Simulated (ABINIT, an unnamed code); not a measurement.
# BAs (F-43m): elastic constants by linear response

Aim: elastic and dielectric response of BAs (F-43m).

Main program and level: ABINIT 10.8.3; DFT LDA, scalar-relativistic, plane waves, PseudoDojo norm-conserving pseudopotentials.

## (1) Starting point

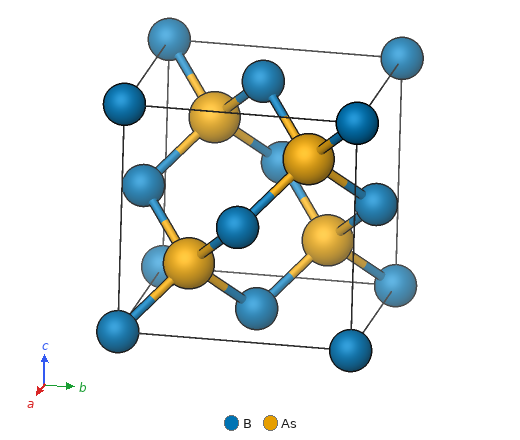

Start, viewed slightly off an axis; boron blue, arsenic orange. This picture shows the conventional cell, with its axes. Bonds to atoms that aren't drawn are left out. Some periodic images of atoms are drawn too.

## (2) A probe with smearing

A first run with smearing and empty bands tells whether the crystal has a gap, which decides between fixed occupations and smearing later on.

probe.abi reads:

```
# ground state
tolvrs 1.0d-08
prtden 1
prtwf 1

# basis, mesh and filling
ecut 42.0
ecutsm 3.0
ngkpt 6 6 6
nshiftk 1
shiftk 0.0 0.0 0.0
istwfk *1
occopt 7
tsmear 0.005
nband 15
nstep 100
diemac 9.0
prtebands 0
prtgsr 0
useylm 1

# cell and atoms
acell 3*1.0 Angstrom
rprim 
    -2.3885 0.0 2.3885
    0.0 2.3885 2.3885
    -2.3885 2.3885 0.0
ntypat 2
znucl 5 33
natom 2
typat 1 2
xred 
    0.0 0.0 0.0
    0.25 0.25 0.25
pp_dirpath "./pseudo"
pseudos "B.upf, As.upf"
```

On the command line:

```bash
> OMP_NUM_THREADS=1 mpirun -n 8 abinit probe.abi > probe.log
```

Numbers of over 12 decimals in the logs are rounded to 6 here.

probe.abo, the main output file:

```text
[banners, grids, parts of the stress and lines that vanish by symmetry left out]
- input  file    -> probe.abi
- output file    -> probe.abo
- root for input  files -> probei
[...]
Symmetries : space group F-4 3 m (#216); Bravais cF (face-center cubic)
[...]
mpw =        2421          nfft =       64000          nkpt =          16
[...]
== DATASET  1 ==================================================================
[...]
cutoff_energies: {ecut:  42.0, pawecutdg:  -1.0, }
[...]
ETOT  1  -108.59118715117    -1.086E+02 9.341E-01 2.162E+02
 ETOT  2  -108.92231752511    -3.311E-01 7.820E-03 9.151E+01
 ETOT  3  -108.93432501694    -1.201E-02 2.534E-03 1.701E-01
 ETOT  4  -108.93434272843    -1.771E-05 1.370E-03 4.819E-03
 ETOT  5  -108.93434335795    -6.295E-07 1.011E-03 6.868E-05
 ETOT  6  -108.93434336583    -7.884E-09 1.039E-03 6.150E-06
 ETOT  7  -108.93434336641    -5.781E-10 6.818E-04 1.989E-07
 ETOT  8  -108.93434336642    -1.495E-11 1.049E-03 7.047E-10
 At SCF step    8       vres2   =  7.05E-10 < tolvrs=  1.00E-08 =>converged.
[...]
sigma(1 1)=  1.32344938E-04  sigma(3 2)=  0.00000000E+00
  sigma(2 2)=  1.32344938E-04  sigma(3 1)=  0.00000000E+00
  sigma(3 3)=  1.32344938E-04  sigma(2 1)=  0.00000000E+00
[...]
convergence: {deltae: -1.495E-11, res2:  7.047E-10, residm:  1.049E-03, diffor: null, }
etotal    :  -1.08934343E+02
[...]
sigma(1 1)=  1.32344938E-04  sigma(3 2)=  0.00000000E+00
  sigma(2 2)=  1.32344938E-04  sigma(3 1)=  0.00000000E+00
  sigma(3 3)=  1.32344938E-04  sigma(2 1)=  0.00000000E+00
[...]
- sigma(1 1)=  3.89372251E+00  sigma(3 2)=  0.00000000E+00
- sigma(2 2)=  3.89372251E+00  sigma(3 1)=  0.00000000E+00
- sigma(3 3)=  3.89372251E+00  sigma(2 1)=  0.00000000E+00
[...]
fcart     -0.0000000000E+00 -0.0000000000E+00 -0.0000000000E+00
           strten      1.3234493826E-04  1.3234493826E-04  1.3234493826E-04
================================================================================

[key lines of the parts left out:]
pressure_GPa:  -3.8937E+00
```

It took 4.6 s on 8 MPI ranks of Arm Neoverse V1, shared host.

Numbers from this step:

```yaml
volume_per_atom: 13.63 Å³
pressure: -3.894 GPa
gap_on_the_k_mesh: 1.239 eV
```

A gap of 1.2 eV opens on this mesh, so the crystal is taken as an insulator.

## (3) Relaxation

The harmonic expansion needs vanishing forces, and a free crystal bears no stress, so cell and atoms are brought to rest. Stress is more sensitive to the basis than forces are: the last 3 Ha under the cutoff are smoothed with ecutsm.

relax.abi reads:

```
# relaxation
ionmov 2
optcell 2
dilatmx 1.08
ntime 40
tolmxf 1.0d-05
tolvrs 1.0d-14
prtwf 0
prtden 0
chksymtnons 0

# basis, mesh and filling
ecut 42.0
ecutsm 3.0
ngkpt 10 10 10
nshiftk 1
shiftk 0.0 0.0 0.0
istwfk *1
occopt 1
nband 9
nstep 100
diemac 9.0
prtebands 0
prtgsr 0
useylm 1

# cell and atoms
acell 3*1.0 Angstrom
rprim 
    -2.3885 0.0 2.3885
    0.0 2.3885 2.3885
    -2.3885 2.3885 0.0
ntypat 2
znucl 5 33
natom 2
typat 1 2
xred 
    0.0 0.0 0.0
    0.25 0.25 0.25
pp_dirpath "./pseudo"
pseudos "B.upf, As.upf"
```

On the command line:

```bash
> OMP_NUM_THREADS=1 mpirun -n 8 abinit relax.abi > relax.log
```

relax.abo, the main output file:

```text
[banners, grids, parts of the stress and lines that vanish by symmetry left out]
- input  file    -> relax.abi
- output file    -> relax.abo
- root for input  files -> relaxi
[...]
Symmetries : space group F-4 3 m (#216); Bravais cF (face-center cubic)
[...]
mpw =        3032          nfft =       91125          nkpt =          47
[...]
== DATASET  1 ==================================================================
[...]
cutoff_energies: {ecut:  42.0, pawecutdg:  -1.0, }
[...]
ETOT  1  -105.93238926812    -1.059E+02 2.102E+00 1.879E+03
 ETOT  2  -108.66062520267    -2.728E+00 6.369E-02 3.111E+03
 ETOT  3  -108.90153672663    -2.409E-01 5.819E-03 3.808E+02
 ETOT  4  -108.87090704169     3.063E-02 1.211E-04 7.357E+02
 ETOT  5  -108.92928844638    -5.838E-02 2.995E-03 6.395E+01
[...]
At SCF step   16       vres2   =  9.60E-15 < tolvrs=  1.00E-14 =>converged.
[...]
sigma(1 1)=  1.33407720E-04  sigma(3 2)=  0.00000000E+00
  sigma(2 2)=  1.33407720E-04  sigma(3 1)=  0.00000000E+00
  sigma(3 3)=  1.33407720E-04  sigma(2 1)=  0.00000000E+00
[...]
convergence: {deltae: -7.844E-12, res2:  9.598E-15, residm:  1.480E-17, diffor: null, }
etotal    :  -1.08935035E+02
[...]
ETOT  1  -108.93213385971    -1.089E+02 2.538E-02 4.455E+01
[...]
At SCF step   12       vres2   =  7.44E-16 < tolvrs=  1.00E-14 =>converged.
[...]
sigma(1 1)=  7.86892998E-05  sigma(3 2)=  0.00000000E+00
  sigma(2 2)=  7.86892998E-05  sigma(3 1)=  0.00000000E+00
  sigma(3 3)=  7.86892998E-05  sigma(2 1)=  0.00000000E+00
[...]
convergence: {deltae: -4.306E-12, res2:  7.445E-16, residm:  1.175E-17, diffor: null, }
etotal    :  -1.08935268E+02
[...]
ETOT  1  -108.92938251567    -1.089E+02 1.515E-03 8.636E+01
[...]
At SCF step   12       vres2   =  7.67E-16 < tolvrs=  1.00E-14 =>converged.
[...]
sigma(1 1)= -2.86409139E-06  sigma(3 2)=  0.00000000E+00
  sigma(2 2)= -2.86409139E-06  sigma(3 1)=  0.00000000E+00
  sigma(3 3)= -2.86409139E-06  sigma(2 1)=  0.00000000E+00
[...]
convergence: {deltae:  2.700E-12, res2:  7.672E-16, residm:  2.667E-17, diffor: null, }
etotal    :  -1.08935386E+02
[...]
ETOT  1  -108.93537850587    -1.089E+02 4.147E-09 1.040E-01
[...]
ETOT  8  -108.93538567922    -5.898E-12 1.447E-14 1.786E-12
 ETOT  9  -108.93538567922    -2.302E-12 7.888E-16 2.369E-15
 At SCF step    9       vres2   =  2.37E-15 < tolvrs=  1.00E-14 =>converged.
[...]
sigma(1 1)=  5.70344293E-08  sigma(3 2)=  0.00000000E+00
  sigma(2 2)=  5.70344293E-08  sigma(3 1)=  0.00000000E+00
  sigma(3 3)=  5.70344293E-08  sigma(2 1)=  0.00000000E+00
[...]
convergence: {deltae: -2.302E-12, res2:  2.369E-15, residm:  7.888E-16, diffor: null, }
etotal    :  -1.08935386E+02
[...]
At Broyd/MD step   4, gradients are converged :
[...]
sigma(1 1)=  5.70344293E-08  sigma(3 2)=  0.00000000E+00
  sigma(2 2)=  5.70344293E-08  sigma(3 1)=  0.00000000E+00
  sigma(3 3)=  5.70344293E-08  sigma(2 1)=  0.00000000E+00
[...]
- sigma(1 1)=  1.67801084E-03  sigma(3 2)=  0.00000000E+00
- sigma(2 2)=  1.67801084E-03  sigma(3 1)=  0.00000000E+00
- sigma(3 3)=  1.67801084E-03  sigma(2 1)=  0.00000000E+00
[...]
fcart     -0.0000000000E+00 -0.0000000000E+00 -0.0000000000E+00
           strten      5.7034429304E-08  5.7034429304E-08  5.7034429304E-08
================================================================================

[key lines of the parts left out:]
pressure_GPa:  -1.6780E-03
Total energy (etotal) [Ha]= -1.08935385679218E+02
```

It took 38 s on 8 MPI ranks.

Step by step:

| step | energy less that of the first step (eV) | largest force (eV/Å) | volume (Å³) |
| --- | --- | --- | --- |
| 1 | 0.0000 | 0.0000 | 27.25 |
| 2 | -0.0064 | 0.0000 | 26.93 |
| 3 | -0.0096 | 0.0000 | 26.48 |
| 4 | -0.0096 | 0.0000 | 26.49 |

| conventional cell, symmetrised | before | after | change |
| --- | --- | --- | --- |
| a (Å) | 4.777 | 4.732 | -0.9 % |
| b (Å) | 4.777 | 4.732 | -0.9 % |
| c (Å) | 4.777 | 4.732 | -0.9 % |
| volume (Å³/atom) | 13.63 | 13.25 | -2.8 % |

Final coordinates:

```
B As
1.0
    -2.36605    0.00000    2.36605
     0.00000    2.36605    2.36605
    -2.36605    2.36605    0.00000
B As
1 1
Cartesian
  0.0000 0.0000 0.0000
  -1.1830 1.1830 1.1830
```

Read from the output:

- volume per atom: 13.25 Å³
- pressure: -0.001678 GPa

The volume changes by -2.8 % in this run and stands -2.8 % from the first cell.

## (4) Self-consistent run for the response

The response is built on these wavefunctions, so the potential is converged far more tightly than an energy would need. The mesh is shifted off Γ, since shifted meshes converge sums over the zone faster. ecutsm smooths the kinetic energy at the cutoff, which the strain response needs since the basis changes with the cell.

gs.abi reads:

```
# ground state
tolvrs 1.0d-16
prtden 1
prtwf 1

# basis, mesh and filling
ecut 42.0
ecutsm 3.0
ngkpt 8 8 8
nshiftk 4
shiftk 
    0.5 0.5 0.5
    0.5 0.0 0.0
    0.0 0.5 0.0
    0.0 0.0 0.5
istwfk *1
occopt 1
nband 9
nstep 100
diemac 9.0
prtebands 0
prtgsr 0
useylm 1

# cell and atoms
acell 3*1.0 Angstrom
rprim 
    -2.366049021 0.0 2.366049021
    0.0 2.366049021 2.366049021
    -2.366049021 2.366049021 0.0
ntypat 2
znucl 5 33
natom 2
typat 1 2
xred 
    0.0 0.0 0.0
    0.25 0.25 0.25
pp_dirpath "./pseudo"
pseudos "B.upf, As.upf"
```

On the command line:

```bash
> OMP_NUM_THREADS=1 mpirun -n 8 abinit gs.abi > gs.log
```

gs.abo, the main output file:

```text
[banners, grids, parts of the stress and lines that vanish by symmetry left out]
- input  file    -> gs.abi
- output file    -> gs.abo
- root for input  files -> gsi
[...]
Symmetries : space group F-4 3 m (#216); Bravais cF (face-center cubic)
[...]
mpw =        2340          nfft =       64000          nkpt =          60
[...]
== DATASET  1 ==================================================================
[...]
cutoff_energies: {ecut:  42.0, pawecutdg:  -1.0, }
[...]
ETOT  1  -106.11476547120    -1.061E+02 1.838E+00 1.272E+03
 ETOT  2  -108.68382831848    -2.569E+00 1.205E-01 2.028E+03
 ETOT  3  -108.90455200199    -2.207E-01 4.627E-03 2.451E+02
 ETOT  4  -108.88784986130     1.670E-02 6.005E-05 3.809E+02
 ETOT  5  -108.93198577386    -4.414E-02 1.601E-03 2.643E+01
[...]
ETOT 15  -108.93540017890    -7.105E-14 1.985E-17 2.567E-15
 ETOT 16  -108.93540017890     2.387E-12 7.169E-19 3.137E-17
 At SCF step   16       vres2   =  3.14E-17 < tolvrs=  1.00E-16 =>converged.
[...]
sigma(1 1)=  2.30363225E-08  sigma(3 2)=  0.00000000E+00
  sigma(2 2)=  2.30363225E-08  sigma(3 1)=  0.00000000E+00
  sigma(3 3)=  2.30363225E-08  sigma(2 1)=  0.00000000E+00
[...]
convergence: {deltae:  2.387E-12, res2:  3.137E-17, residm:  7.169E-19, diffor: null, }
etotal    :  -1.08935400E+02
[...]
sigma(1 1)=  2.30363225E-08  sigma(3 2)=  0.00000000E+00
  sigma(2 2)=  2.30363225E-08  sigma(3 1)=  0.00000000E+00
  sigma(3 3)=  2.30363225E-08  sigma(2 1)=  0.00000000E+00
[...]
- sigma(1 1)=  6.77752008E-04  sigma(3 2)=  0.00000000E+00
- sigma(2 2)=  6.77752008E-04  sigma(3 1)=  0.00000000E+00
- sigma(3 3)=  6.77752008E-04  sigma(2 1)=  0.00000000E+00
[...]
fcart     -0.0000000000E+00 -0.0000000000E+00 -0.0000000000E+00
           strten      2.3036322523E-08  2.3036322520E-08  2.3036322523E-08
================================================================================

[key lines of the parts left out:]
pressure_GPa:  -6.7775E-04
```

It took 12 s on 8 MPI ranks.

Numbers from this step:

```
pressure : -6.78e-4 GPa
```

The cell stands at -6.8e-4 GPa, close enough for phonons.

## (5) The gap at rest

Empty bands on the ground state's density check that the gap assumed so far is there in this cell.

gap.abi reads:

```
# empty bands on the ground state's density
iscf -2
getden_filepath "gso_DEN"
tolwfr 1.0d-12
nbdbuf 2
prtwf 0

# basis, mesh and filling
ecut 42.0
ecutsm 3.0
ngkpt 12 12 12
nshiftk 1
shiftk 0.0 0.0 0.0
istwfk *1
occopt 1
nband 13
nstep 100
diemac 9.0
prtebands 0
prtgsr 0
useylm 1

# cell and atoms
acell 3*1.0 Angstrom
rprim 
    -2.366049021 0.0 2.366049021
    0.0 2.366049021 2.366049021
    -2.366049021 2.366049021 0.0
ntypat 2
znucl 5 33
natom 2
typat 1 2
xred 
    0.0 0.0 0.0
    0.25 0.25 0.25
pp_dirpath "./pseudo"
pseudos "B.upf, As.upf"
```

On the command line:

```bash
> OMP_NUM_THREADS=1 mpirun -n 8 abinit gap.abi > gap.log
```

gap.abo, the main output file:

```text
[banners, grids, parts of the stress and lines that vanish by symmetry left out]
- input  file    -> gap.abi
- output file    -> gap.abo
- root for input  files -> gapi
[...]
Symmetries : space group F-4 3 m (#216); Bravais cF (face-center cubic)
[...]
mpw =        2357          nfft =       64000          nkpt =          72
[...]
== DATASET  1 ==================================================================
[...]
cutoff_energies: {ecut:  42.0, pawecutdg:  -1.0, }
[...]
-outvars: echo values of variables after computation
            acell      1.8897261259E+00  1.8897261259E+00  1.8897261259E+00 Bohr
================================================================================
```

Run time: 8.5 s. Hardware: 8 MPI ranks; 66 s of CPU time.

Numbers from this step:

- gap on the k-mesh: 1.122 eV

In this cell the gap on the mesh is 1.1 eV, indirect (smallest direct 3.3 eV), so fixed occupations hold.

## (6) Zone-centre response

The derivative of the wavefunctions by k comes first, since the response to a field is built on it; then the field and the displacements that symmetry doesn't supply are solved at q = 0. Strain perturbations add the elastic and piezoelectric tensors.

It reads the wavefunctions written in step 4.

dfpt_gamma.abi reads:

```
ndtset 2

# common to the responses
getwfk_filepath "gso_WFK"
kptopt 2
nqpt 1
qpt 0.0 0.0 0.0
asr 0
chneut 0

# d/dk
rfelfd1 2
rfdir1 1 1 1
iscf1 -3
tolwfr1 1.0d-20

# displacements, field, strain
rfphon2 1
rfatpol2 1 2
rfdir2 1 1 1
rfelfd2 3
getddk2 1
rfstrs2 3
tolvrs2 1.0d-10
prtwf2 0

# basis, mesh and filling
ecut 42.0
ecutsm 3.0
ngkpt 8 8 8
nshiftk 4
shiftk 
    0.5 0.5 0.5
    0.5 0.0 0.0
    0.0 0.5 0.0
    0.0 0.0 0.5
istwfk *1
occopt 1
nband 9
nstep 100
diemac 9.0
prtebands 0
prtgsr 0
useylm 1

# cell and atoms
acell 3*1.0 Angstrom
rprim 
    -2.366049021 0.0 2.366049021
    0.0 2.366049021 2.366049021
    -2.366049021 2.366049021 0.0
ntypat 2
znucl 5 33
natom 2
typat 1 2
xred 
    0.0 0.0 0.0
    0.25 0.25 0.25
pp_dirpath "./pseudo"
pseudos "B.upf, As.upf"
```

On the command line:

```bash
> OMP_NUM_THREADS=1 mpirun -n 8 abinit dfpt_gamma.abi > dfpt_gamma.log
```

dfpt_gamma.abo, the main output file:

```text
[banners, grids, parts of the stress and lines that vanish by symmetry left out]
- input  file    -> dfpt_gamma.abi
- output file    -> dfpt_gamma.abo
- root for input  files -> dfpt_gammai
[...]
DATASET    1 : space group F-4 3 m (#216); Bravais cF (face-center cubic)
[...]
nfft =       64000          nkpt =        1024
[...]
DATASET    2 : space group F-4 3 m (#216); Bravais cF (face-center cubic)
[...]
nfft =       64000          nkpt =        1024
[...]
== DATASET  1 ==================================================================
[...]
cutoff_energies: {ecut:  42.0, pawecutdg:  -1.0, }
[...]
- 33.00000  15.00000  180309                  znucl, zion, pspdat
[...]
Perturbation : derivative vs k along direction   1
[...]
-ETOT  1  -60.893208261762     -6.089E+01 2.308E+00 0.000E+00
 ETOT  2  -61.047047031070     -1.538E-01 1.238E-01 0.000E+00
 ETOT  3  -61.050039267407     -2.992E-03 2.978E-03 0.000E+00
 ETOT  4  -61.050137771413     -9.850E-05 1.009E-04 0.000E+00
 ETOT  5  -61.050141929943     -4.159E-06 1.334E-05 0.000E+00
[...]
At SCF step   19   max residual=  9.99E-21 < tolwfr=  1.00E-20 =>converged.
[...]
Perturbation : derivative vs k along direction   2
[...]
-ETOT  1  -60.893208261396     -6.089E+01 2.308E+00 0.000E+00
[...]
At SCF step   19   max residual=  9.99E-21 < tolwfr=  1.00E-20 =>converged.
[...]
Perturbation : derivative vs k along direction   3
[...]
-ETOT  1  -60.893208261030     -6.089E+01 2.308E+00 0.000E+00
[...]
At SCF step   19   max residual=  9.99E-21 < tolwfr=  1.00E-20 =>converged.
[...]
1        1       1.4374100545   -0.0000000000
     1        2      -0.7187050273   -0.0000000000
     1        3      -0.7187050272    0.0000000000
     2        1      -0.7187050273   -0.0000000000
     2        2       1.4374100545   -0.0000000000
     2        3       0.7187050272   -0.0000000000
     3        1      -0.7187050272    0.0000000000
     3        2       0.7187050272   -0.0000000000
     3        3       1.4374100545   -0.0000000000
[...]
== DATASET  2 ==================================================================
[...]
cutoff_energies: {ecut:  42.0, pawecutdg:  -1.0, }
[...]
Perturbation : displacement of atom   1   along direction   1
[...]
-ETOT  1   7.832477     -2.370E+02 1.122E+00 2.257E+03
[...]
At SCF step    9       vres2   =  2.16E-11 < tolvrs=  1.00E-10 =>converged.
[...]
Perturbation : displacement of atom   2   along direction   1
[...]
-ETOT  1   15.418588380746     -3.776E+04 3.433E+01 7.266E+01
[...]
At SCF step   10       vres2   =  6.22E-11 < tolvrs=  1.00E-10 =>converged.
[...]
Perturbation : homogeneous electric field along direction   1
[...]
-ETOT  1  -174.74779502231     -1.747E+02 6.514E+01 2.055E+04
[...]
At SCF step   11       vres2   =  6.38E-12 < tolvrs=  1.00E-10 =>converged.
[...]
-ETOT  1   15.807216340024     -2.163E+02 9.361E+00 5.075E+04
[...]
At SCF step   10       vres2   =  1.21E-11 < tolvrs=  1.00E-10 =>converged.
[...]
-ETOT  1   15.807266675030     -2.163E+02 9.361E+00 5.075E+04
[...]
-ETOT  1   15.808156769962     -2.163E+02 9.361E+00 5.075E+04
[...]
-ETOT  1   4.382148     -1.372E+02 3.227E+00 1.531E+04
[...]
-ETOT  1   4.381476     -1.372E+02 3.227E+00 1.531E+04
[...]
At SCF step    9       vres2   =  8.18E-11 < tolvrs=  1.00E-10 =>converged.
[...]
-ETOT  1   4.381996     -1.372E+02 3.227E+00 1.531E+04
[...]
ETOT  8   1.076420     -1.472E-09 3.349E-09 1.594E-08
 ETOT  9   1.076420     -7.088E-11 1.832E-10 7.835E-11
 At SCF step    9       vres2   =  7.83E-11 < tolvrs=  1.00E-10 =>converged.
[...]
Dielectric tensor, in cartesian coordinates,
[...]
1    4   1    4         9.6011285417        -0.0000000000
   1    4   2    4        -0.0000000000        -0.0000000000
   1    4   3    4        -0.0000000000        -0.0000000000
   2    4   1    4        -0.0000000000        -0.0000000000
   2    4   2    4         9.6011285417        -0.0000000000
   2    4   3    4        -0.0000000000        -0.0000000000
   3    4   1    4        -0.0000000000        -0.0000000000
   3    4   2    4         0.0000000000        -0.0000000000
   3    4   3    4         9.6011285417        -0.0000000000
  Effective charges, in cartesian coordinates,
[...]
1    1   1    4        -0.5381307011         0.0000000000
   2    1   1    4         0.0000000000         0.0000000000
   3    1   1    4        -0.0000000000         0.0000000000
   1    2   1    4         0.5381576292         0.0000000000
   2    2   1    4         0.0000000000         0.0000000000
[...]
Effective charges, in cartesian coordinates,
[...]
Rigid-atom elastic tensor , in cartesian coordinates,
[...]
Rigid-atom proper piezoelectric tensor, in cartesian coordinates,
[...]
2    4   2    6        -0.0001021434         0.0000000000
   2    4   3    6         0.0000000000         0.0000000000
   3    4   1    5         0.0000000000         0.0000000000
   3    4   2    5        -0.0000000000         0.0000000000
   3    4   3    5        -0.0000000000         0.0000000000
   3    4   1    6        -0.0000000000         0.0000000000
   3    4   2    6         0.0000000000         0.0000000000
   3    4   3    6        -0.0001021409         0.0000000000
  Phonon wavevector (reduced coordinates) :  0.00000  0.00000  0.00000
 Phonon energies in Hartree :
[...]
Phonon frequencies in cm-1    :
-  1.287630E+00  1.287630E+00  1.287631E+00  7.003992E+02  7.003992E+02
-  7.003992E+02
  Phonon at Gamma, with non-analyticity in the
[...]
Phonon energies in Hartree :
[...]
Phonon frequencies in cm-1    :
-  1.287630E+00  1.287630E+00  1.287631E+00  7.003992E+02  7.003992E+02
-  7.046197E+02
  Phonon at Gamma, with non-analyticity in the
[...]
Phonon energies in Hartree :
[...]
Phonon frequencies in cm-1    :
-  1.287630E+00  1.287631E+00  1.287631E+00  7.003992E+02  7.003992E+02
-  7.046197E+02
  Phonon at Gamma, with non-analyticity in the
[...]
Phonon energies in Hartree :
[...]
Phonon frequencies in cm-1    :
-  1.287630E+00  1.287631E+00  1.287631E+00  7.003992E+02  7.003992E+02
-  7.046197E+02
[...]
fcart2     0.0000000000E+00  0.0000000000E+00  0.0000000000E+00
           strten2     0.0000000000E+00  0.0000000000E+00  0.0000000000E+00
================================================================================
```

Elapsed: 13 min, on 8 MPI ranks.

Numbers from this step:

```yaml
miss_of_the_charge_sum_rule: 2.69e-5 e
largest_acoustic_frequency_at_the_zone_centre_before_the_sum_rule: 1.29 cm⁻¹
highest_optical_zone_centre_mode_no_lo_to_term: 700.4 cm⁻¹
lowest_optical_zone_centre_mode: 700.4 cm⁻¹
mean_high_frequency_dielectric_constant: 9.601
largest_born_charge_in_size_third_of_the_trace: 0.5382 e
```

Born charge (rows field, columns displacement), before the sum rule (e), principal values of the symmetric part by kind of site:

| atom | atoms with these values | low | middle | high | mean |
| --- | --- | --- | --- | --- | --- |
| B1 | 1 | -0.5381 | -0.5381 | -0.5381 | -0.5381 |
| As2 | 1 | 0.5382 | 0.5382 | 0.5382 | 0.5382 |

In full for B1:

```
-0.5381  0.0000  0.0000
 0.0000 -0.5381  0.0000
 0.0000  0.0000 -0.5381
```

High-frequency dielectric tensor:

```
9.60 0.00 0.00
0.00 9.60 0.00
0.00 0.00 9.60
```

The acoustic modes at Γ come out as far as 1.3 cm⁻¹ from zero, where they should vanish, a small numerical error; the Born charges miss their sum rule by 2.7e-5 e, which is good.

[end of part 1 of 3]

[Host names and launcher messages were left out of these logs when they were recorded.]

[Logs are printed without paths, hosts, clocks, repeated set-up lines and the standing remarks that a program may print on its own settings, such as how far it seeks lower states.]

[Hosts, paths, dates, database ids (printed as entryN), source tags and the programs' standing remarks are cut or masked in the printed files.]
